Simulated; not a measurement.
**CH₅B₂N: trial inputs and their diagnosis**

Aim: try 3 inputs for CH₅B₂N as typed, read how each ends, and find what has to change.

Program: an electronic-structure code, Gaussian basis. Level of theory: the settings change from run to run. These are calculated values, not measurements.

1 further run of the same task is left out (it didn't finish).

**1. The molecule**

An earlier PBE0-D4 in a triple-zeta def2 set relaxation fixed the geometry.

9 atoms, charge 0, spin multiplicity 1.

Atoms are counted from 1 here; the program's logs count them from 0.

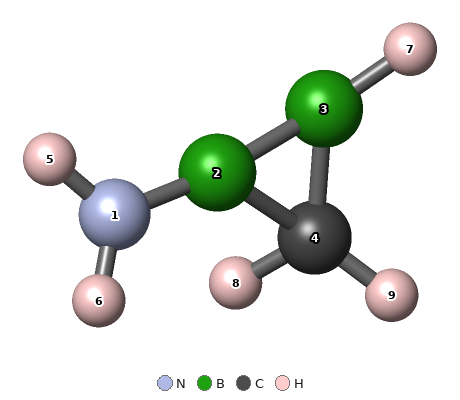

The geometry (nitrogen light blue, boron green, carbon dark grey, hydrogen pink); atoms are numbered from 1 in the order of the file.

**2. Attempt 1**

Input file in.yaml:

```yaml
crystal:
  periodic: [true, true, true]
  atoms:
    - {symbol: N, position_ang: [-0.627929, 1.206955, -0.938359]}
    - {symbol: B, position_ang: [0.209854, 0.263622, -0.380906]}
    - {symbol: B, position_ang: [1.229501, -0.828307, 0.050071]}
    - {symbol: C, position_ang: [-0.042610, -0.855557, 0.837856]}
    - {symbol: H, position_ang: [-0.479522, 1.560402, -1.867970]}
    - {symbol: H, position_ang: [-1.402082, 1.632306, -0.456883]}
    - {symbol: H, position_ang: [2.331142, -1.092630, 0.399919]}
    - {symbol: H, position_ang: [-1.059179, -0.887115, 0.429698]}
    - {symbol: H, position_ang: [-0.070575, -1.045877, 1.909473]}
basis:
  gaussian: {orbitals: def2-SVP}
hamiltonian: {xc: {name: B97}}
scf: {lower_state_search: off}
output: {forces: true}
```

On the command line:

```bash
> dft run in.yaml --threads 2 --pin off --events-out ev --progress --plain --max-ram 4352MiB
```

Output:

```text
Error: YAML parse error: error: line 2 column 3: crystal: missing field `lattice` (a structure is typed as `lattice` and `atoms`, a molecule's as `atoms` in Å alone, or read from a run's directory, `checkpoint`)
 --> <input>:2:3
  |
1 | crystal:
2 |   periodic: [true, true, true]
  |   ^ crystal: missing field `lattice` (a structure is typed as `lattice` and `atoms`, a molecule's as `atoms` in Å alone, or read from a run's directory, `checkpoint`)
3 |   atoms:
4 |     - {symbol: N, position_ang: [-0.627929, 1.206955, -0.938359]}
  |
```

Run time: 0.05 s. Hardware: 2 threads of Arm Neoverse V1, shared host.

Diagnosis: The program refused the input. The molecule is marked periodic without a cell. Cure: set periodic to false, or give a lattice.

**3. Attempt 2**

Input file in.yaml:

```yaml
crystal:
  periodic: [false, false, false]
  atoms:
    - {symbol: N, position_ang: [-0.627929, 1.206955, -0.938359]}
    - {symbol: B, position_ang: [0.209854, 0.263622, -0.380906]}
    - {symbol: B, position_ang: [1.229501, -0.828307, 0.050071]}
    - {symbol: C, position_ang: [-0.042610, -0.855557, 0.837856]}
    - {symbol: H, position_ang: [-0.479522, 1.560402, -1.867970]}
    - {symbol: H, position_ang: [-1.402082, 1.632306, -0.456883]}
    - {symbol: H, position_ang: [2.331142, -1.092630, 0.399919]}
    - {symbol: H, position_ang: [-1.059179, -0.887115, 0.429698]}
    - {symbol: H, position_ang: [-0.070575, -1.045877, 1.909473]}
basis:
  gaussian: {orbitals: def2-TZVP}
hamiltonian: {xc: {name: TPSS}}
scf: {lower_state_search: full}
```

Launched as before.

Output:

```text
Error: YAML parse error: error: line 15 column 19: hamiltonian.xc: no functional is named "TPSS"; the names, which are not case-sensitive, are SVWN5, SPW92, PBE, PBE0, PBEsol, revPBE, revPBE0, RPBE, rPW86-PBE, HSE06, wPBEh, LC-wPBE, HISS, HF, BLYP, B3LYP, B3LYP5, BHLYP, CAM-B3LYP, r2SCAN, r2SCANh, r2SCAN0, r2SCAN50, B97, wB97, wB97X, wB97X-V, B97M-V, wB97M-V, B2PLYP, B2GP-PLYP, PBE0-DH, PBE-QIDH
  --> <input>:15:19
   |
13 | basis:
14 |   gaussian: {orbitals: def2-TZVP}
15 | hamiltonian: {xc: {name: TPSS}}
   |                   ^ hamiltonian.xc: no functional is named "TPSS"; the names, which are not case-sensitive, are SVWN5, SPW92, PBE, PBE0, PBEsol, revPBE, revPBE0, RPBE, rPW86-PBE, HSE06, wPBEh, LC-wPBE, HISS, HF, BLYP, B3LYP, B3LYP5, BHLYP, CAM-B3LYP, r2SCAN, r2SCANh, r2SCAN0, r2SCAN50, B97, wB97, wB97X, wB97X-V, B97M-V, wB97M-V, B2PLYP, B2GP-PLYP, PBE0-DH, PBE-QIDH
16 | scf: {lower_state_search: full}
   |
```

Run time: 0.05 s. Hardware: 2 threads of Arm Neoverse V1, shared host.

Diagnosis: The program refused the input. The method's name isn't one that the program takes here. To mend it, name a functional that the program knows.

**4. Attempt 3**

Input file in.yaml:

```yaml
crystal:
  periodic: [false, false, false]
  atoms:
    - {symbol: N, position_ang: [-0.627929, 1.206955, -0.938359]}
    - {symbol: B, position_ang: [0.209854, 0.263622, -0.380906]}
    - {symbol: B, position_ang: [1.229501, -0.828307, 0.050071]}
    - {symbol: C, position_ang: [-0.042610, -0.855557, 0.837856]}
    - {symbol: H, position_ang: [-0.479522, 1.560402, -1.867970]}
    - {symbol: H, position_ang: [-1.402082, 1.632306, -0.456883]}
    - {symbol: H, position_ang: [2.331142, -1.092630, 0.399919]}
    - {symbol: H, position_ang: [-1.059179, -0.887115, 0.429698]}
    - {symbol: H, position_ang: [-0.070575, -1.045877, 1.909473]}
basis:
  gaussian: {orbitals: def2-TZVPP, nuclear_model: gaussian}
magnetization: {spin_polarized: true, initial_magnetization: 8}
hamiltonian: {xc: {name: BHLYP}, dispersion: d4}
output: {forces: true}
```

The command is unchanged.

Output:

```text
Functional definition: BHLYP
  name "BHLYP"
  cite "Becke, J. Chem. Phys. 98, 1372 (1993) doi:10.1063/1.464304"
  cite "Becke, Phys. Rev. A 38, 3098 (1988) doi:10.1103/PhysRevA.38.3098"
  cite "Lee, Yang & Parr, Phys. Rev. B 37, 785 (1988) doi:10.1103/PhysRevB.37.785"
  parameter a = 0.5
  exchange = (1 - a)*b88_x + a*exact_x
  correlation = lyp_c
1103 factors; their error is unknown
mean field evaluation 1: about -3928.1730 eV, gradient 2.8e1 eV
mean field evaluation 2: about -3928.4241 eV, gradient 2.8e1 eV
mean field evaluation 4: about -3932.8824 eV, gradient 2.6e0 eV
mean field evaluation 8: about -3932.9963 eV, gradient 2.4e-1 eV
mean field evaluation 16: about -3933.0354 eV, gradient 8.1e-3 eV
mean field evaluation 32: about -3933.0354 eV, gradient 8.6e-5 eV
mean field -3933.03541843 eV, -144.5363857200 hartree, gradient 3.8e-6 eV, S^2 20.008609; 6 other end points of the search recorded, 0 dependent functions left out
the calculation of the forces begins
reference -3933.03559978 eV, -144.5363923848 hartree; 18, 10 occupied and 176, 184 virtual orbitals, 1103 factors
Total energy: -3933.18637150 eV, -144.5419331430 hartree
Atom 0 at    -0.627929     1.206955    -0.938359 Å, force    -1.648509     2.779749    -2.377176 eV/Å
Atom 1 at     0.209854     0.263622    -0.380906 Å, force     1.702711     1.036305    -0.309599 eV/Å
Atom 2 at     1.229501    -0.828307     0.050071 Å, force    -0.731303    -2.901001    -3.539426 eV/Å
Atom 3 at    -0.042610    -0.855557     0.837856 Å, force    -1.194894    -0.561685     1.977596 eV/Å
Atom 4 at    -0.479522     1.560402    -1.867970 Å, force    -0.174786     0.560518    -1.952239 eV/Å
Atom 5 at    -1.402082     1.632306    -0.456883 Å, force    -1.801949     1.076579     1.332217 eV/Å
Atom 6 at     2.331142    -1.092630     0.399919 Å, force     5.566406    -0.526501     3.042049 eV/Å
Atom 7 at    -1.059179    -0.887115     0.429698 Å, force    -1.978615    -0.249467     0.139640 eV/Å
Atom 8 at    -0.070575    -1.045877     1.909473 Å, force     0.260938    -1.214497     1.686937 eV/Å
Dipole moment:     0.147158    -0.117941    -0.034185 e Å
```

Wall time 17 s (2 threads of Arm Neoverse V1, shared host); peak memory 0.44 GiB.

**Diagnosis.** The run converged, but a converged run isn't a right one. The spin is set far too high for this molecule. It asks for 8 unpaired electrons; the ground state has 0. Its energy belongs to an excited spin state, not the ground state. Fix: set initial_magnetization back to that of the ground state.

**5. Summary**

| attempt | level | ended | cause | time |
| --- | --- | --- | --- | --- |
| 1 | B97/def2-SVP | refused | the molecule is marked periodic without a cell | 0.05 s |
| 2 | TPSS/def2-TZVP | refused | the method's name isn't one that the program takes here | 0.05 s |
| 3 | BHLYP/def2-TZVPP | converged | the spin is set far too high for this molecule | 17 s |

In words: 2 refused, 1 converged. A refusal costs next to no computing time. The dangerous case is the input that converges on a wrong geometry, charge, spin, basis or grid: often only a look at the input shows it.
